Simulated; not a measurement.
# Formation energy of V_O in Li₂O

An O vacancy (V_O) in Li₂O (Fm3̄m), in a supercell of 48 atoms, by PBE. Zero on the horizontal axis is the valence edge.

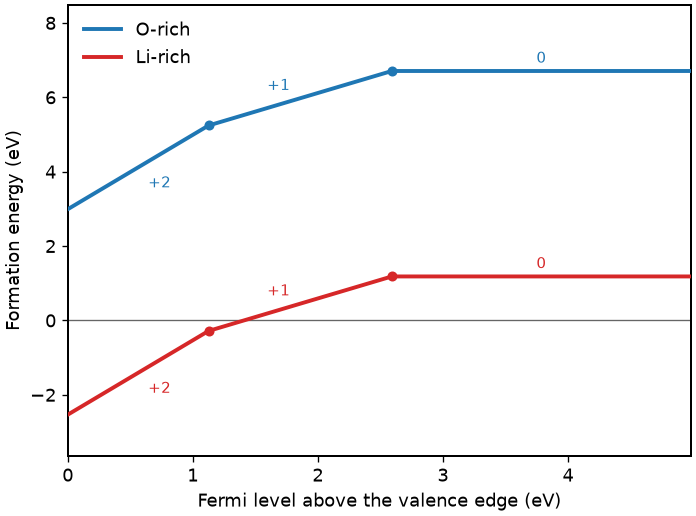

As the Fermi level rises through the gap, the lowest state goes +2 → +1 → 0. The transition levels are ε(+2/+1) = 1.13 eV and ε(+1/0) = 2.59 eV, counted from the valence edge. Going from O-rich to Li-rich conditions lowers all formation energies by 5.52 eV and leaves the transition levels where they are. Under Li-rich conditions the energy falls below zero for some positions of the Fermi level, where the crystal would take up the defect by itself. Each limit is set by that element alone; where another compound of these elements is stable, the true range is narrower. Charge states from +2 to 0 were run. The corrections for finite cell size reach 0.98 eV. The gap of 4.98 eV is that of PBE, which is as a rule too small; with a hybrid functional levels can move by an eV or more too.

Values given without a source come from calculations.

Measured cost of this study's runs, whether or not they are used above, all on 4 threads of AMD EPYC 7R32 (Zen 2), shared host:

| run | level | formula | atoms | charge | k-mesh | cutoff | runs | wall time |
| --- | --- | --- | --- | --- | --- | --- | --- | --- |
| SCF | PBE | Li32O15 | 47 | 0 | 1×1×1 | 420 eV | 1 | 1.3 s |
| SCF | PBE, spin-polarised | Li32O15 | 47 | +1 | 1×1×1 | 420 eV | 1 | 2.9 s |
| SCF | PBE | Li32O15 | 47 | +2 | 1×1×1 | 420 eV | 1 | 4.8 s |
| SCF | PBE | Li2O | 48 | 0 | 1×1×1 | 420 eV | 3 | 2 to 2.4 s each |
| SCF and bands | PBE | Li2O | 3 | 0 | 10×10×10 | 420 eV | 3 | 0.81 to 0.82 s each |
| relaxation of atoms | PBE | Li32O15 | 47 | 0 | 1×1×1 | 420 eV | 1 | 4.8 s |
| relaxation of atoms | PBE, spin-polarised | Li32O15 | 47 | +1 | 1×1×1 | 420 eV | 1 | 9.4 s |
| relaxation of atoms | PBE | Li32O15 | 47 | +2 | 1×1×1 | 420 eV | 1 | 9.3 s |
| SCF, from a saved state | PBE | Li32O15 | 47 | 0 | 1×1×1 | 420 eV | 1 | 3.6 s |
| SCF and fields at the nuclei, from a saved state | PBE, spin-polarised | Li32O15 | 47 | +1 | 1×1×1 | 420 eV | 1 | 12 s |
| SCF, from a saved state | PBE | Li32O15 | 47 | +2 | 1×1×1 | 420 eV | 1 | 3.6 s |
| place-levels (post-processing) | PBE | Li32O15 | 47 | 0 | – | – | 1 | 0.19 s |

Each time is that of one step. Some steps read the files of earlier runs, which need not all be listed here.
